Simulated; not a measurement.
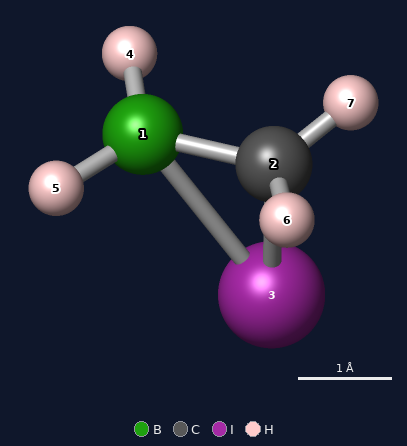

Fig. 1: The input geometry (ball-and-stick view, seen at a tilt; atoms are numbered from 1 in the order of the input). Bond lengths as drawn: B–C 1.55 Å, B–H 1.19 Å, B–I 2.50 Å, C–H 1.09 Å and C–I 2.18 Å.

**Single-point calculation, with input and output: CH₄BI**

- system: CH₄BI
- method: RKS wB97M-V/def2-TZVPP

The geometry comes from this level: PBE0-D4/def2-TZVP.

## The input
```yaml
crystal:
  periodic: [false, false, false]
  atoms:
    - {symbol: B, position_ang: [-0.782300, 0.084277, -0.368680]}
    - {symbol: C, position_ang: [0.708087, 0.249920, 0.019039]}
    - {symbol: I, position_ang: [0.228787, -1.367776, 1.403451]}
    - {symbol: H, position_ang: [-1.075918, -0.652242, -1.261976]}
    - {symbol: H, position_ang: [-1.608029, 0.745016, 0.186519]}
    - {symbol: H, position_ang: [1.033120, 1.078472, 0.641186]}
    - {symbol: H, position_ang: [1.496255, -0.137666, -0.619537]}
basis:
  gaussian: {orbitals: def2-TZVPP}
hamiltonian: {xc: {name: wB97M-V}}
```

Run as:
```bash
dft run in.yaml --threads 2 --pin off --events-out ev --progress --plain --max-ram 4352MiB
```

## Output
```
Functional definition: wB97M-V
  name "wB97M-V"
  cite "Mardirossian & Head-Gordon, J. Chem. Phys. 144, 214110 (2016) doi:10.1063/1.4952647"
  cite "Becke, J. Chem. Phys. 107, 8554 (1997) doi:10.1063/1.475007"
  cite "Vydrov & Van Voorhis, J. Chem. Phys. 133, 244103 (2010) doi:10.1063/1.3521275"
  # Of w^i u^j: cxij and so on, Table III.
  parameter omega = 0.3/bohr
  parameter cx = 0.15
  parameter cx01 = 1.007
  parameter cx10 = 0.259
  parameter css00 = 0.443
  parameter css04 = -1.437
  parameter css10 = -4.535
  parameter css20 = -3.390
  parameter css43 = 4.278
  parameter cos00 = 1.000
  parameter cos10 = 1.358
  parameter cos20 = 2.924
  parameter cos21 = -8.812
  parameter cos60 = -1.390
  parameter cos61 = 9.142
  parameter b = 6.0
  parameter c = 0.01
  gx(w, u) = 1 - cx + cx01*u + cx10*w
  gss(w, u) = css00 + css04*u^4 + css10*w + css20*w^2 + css43*w^4*u^3
  gos(w, u) = cos00 + cos10*w + (cos20 + cos21*u)*w^2 + (cos60 + cos61*u)*w^6
  exchange = spin_sum(e_x_unif_sr(omega)*gx(b97_w, b97_u_x)) + cx*exact_x_sr(omega) + exact_x_lr(omega)
  correlation = spin_sum(e_c_pw_mod_same_spin*gss(b97_w, b97_u_same))
      + integral(e_c_pw_mod_opposite_spin*gos(b97_w_opposite, b97_u_opposite)) + vv10(b, c)
974 factors; their error is unknown
241 factors; integrals over basis functions are off by at most 2.7e-5 eV
mean field evaluation 1: about -9875.5466 eV, gradient 3.1e1 eV
mean field evaluation 2: about -9876.0770 eV, gradient 2.8e1 eV
mean field evaluation 4: about -9877.9790 eV, gradient 1.2e0 eV
mean field evaluation 8: about -9878.1381 eV, gradient 5.8e-1 eV
mean field evaluation 16: about -9878.1384 eV, gradient 7.6e-5 eV
mean field -9878.13843826 eV, -363.0148919634 hartree, gradient 7.6e-5 eV, S^2 0.000000; 0 other end points of the search recorded, 0 dependent functions left out
reference -9878.13848376 eV, -363.0148936356 hartree; 20, 20 occupied and 148, 148 virtual orbitals, 974 factors
Total energy: -9878.13848376 eV, -363.0148936356 hartree
```

## Results in brief

```tsv
quantity	value
outcome	converged
total energy	−9878.1385 eV
SCF solution under orbital rotations	stable
hardware	2 threads of Arm Neoverse V1, 23 GiB of memory available, shared host
wall time	8.5 s (CPU time 16 s)
peak memory	0.43 GiB
```
